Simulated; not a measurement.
The system is HfC (Fm-3m), space group Fm-3m.

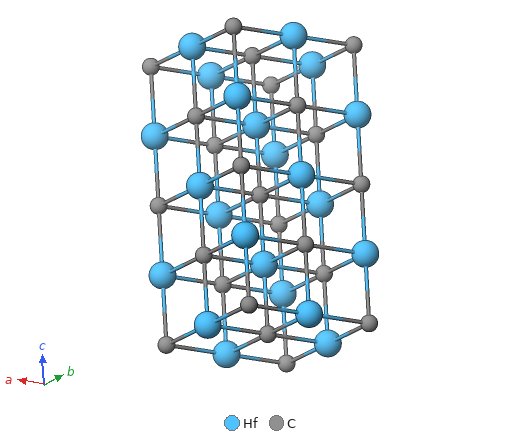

The structure (hafnium blue, carbon grey). 1×1×2 conventional cells are drawn. Some periodic images of atoms are drawn too.

```
Hf C
1.0
     0.00000    2.30358    2.30358
     2.30358    0.00000    2.30358
     2.30358    2.30358    0.00000
Hf C
1 1
Direct
  0.50000 0.50000 0.50000
  0.00000 0.00000 0.00000
```

Level of theory: DFT PBEsol, scalar-relativistic, plane waves, PAW; PAW set soft_1. Settings: cutoff 420 eV, 16×16×16 k-mesh, 4×4×4 q-mesh, Methfessel-Paxton occupations, smearing width 0.2 eV, PAW set soft 1. With no gap, or one that is small against the smearing, the frequencies hang on the k mesh and the smearing, most of all near Kohn anomalies. Spin-orbit coupling is left out, which can matter for the heavy elements here. The PAW files were made for PBE and serve the other functionals too.

Phonopy on the run's constants, 21x21x21 mesh, Gaussian sigma 5.3 cm-1. Interpolated from a 4×4×4 q mesh.

The database entry behind the starting cell differs from later determinations by our own check (about 0.2 % long), so it need not match the best structure at ambient conditions.

What does the calculation give for the partial phonon density of states against wavenumber?

The top quarter of the spectrum is 100 % motion of C, the lightest element. Distinct peaks of the partial phonon density of states (C) stand at 570 and 634 cm⁻¹; the one at 570 cm⁻¹ is strongest.

The partial phonon density of states has structure finer than the step of the table below, so its rows give means over 50 cm⁻¹, whole bins alone (the curve runs from -10 to 727 cm⁻¹). Peaks (cm⁻¹: height): C 569.5: 0.0333, 634.4: 0.0135; Hf 152.3: 0.0417, 198.6: 0.0243.

The partial phonon density of states by wavenumber; means over each step; values in 1/cm⁻¹/cell:

| wavenumber (cm⁻¹) | C | Hf |
| --- | --- | --- |
| 50 | 4.7e-5 | 9.6e-4 |
| 100 | 1.6e-4 | 0.00764 |
| 150 | 1.4e-4 | 0.0312 |
| 200 | 4.7e-5 | 0.0178 |
| 250 | 1.8e-6 | 0.00197 |
| 300 | 0 | 0 |
| 350 | 0 | 0 |
| 400 | 0 | 0 |
| 450 | 0.00144 | 6.3e-5 |
| 500 | 0.0110 | 1.6e-4 |
| 550 | 0.0245 | 9.6e-5 |
| 600 | 0.00899 | 3.5e-5 |
| 650 | 0.0116 | 4.4e-5 |
| 700 | 0.00198 | 4.1e-6 |

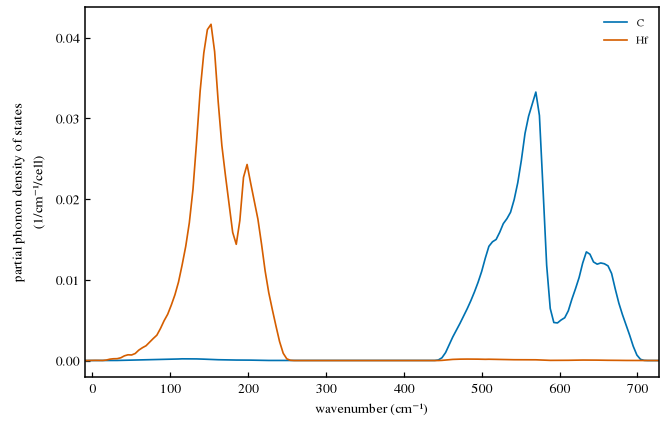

Partial phonon density of states, plotted against wavenumber.

Cost of the run (DFPT phonons, PBEsol, HfC, 2 atoms, k-mesh 16×16×16, cutoff 420 eV, q-mesh 4×4×4): 6.4 min of wall time on 4 threads of Arm Neoverse V2, shared host.

[Logs are printed without paths, hosts, clocks, repeated set-up lines and the standing remarks that a program may print on its own settings, such as how far it seeks lower states.]

[Hosts, paths, dates, database ids (printed as entryN), source tags and the programs' standing remarks are cut or masked in the printed files.]
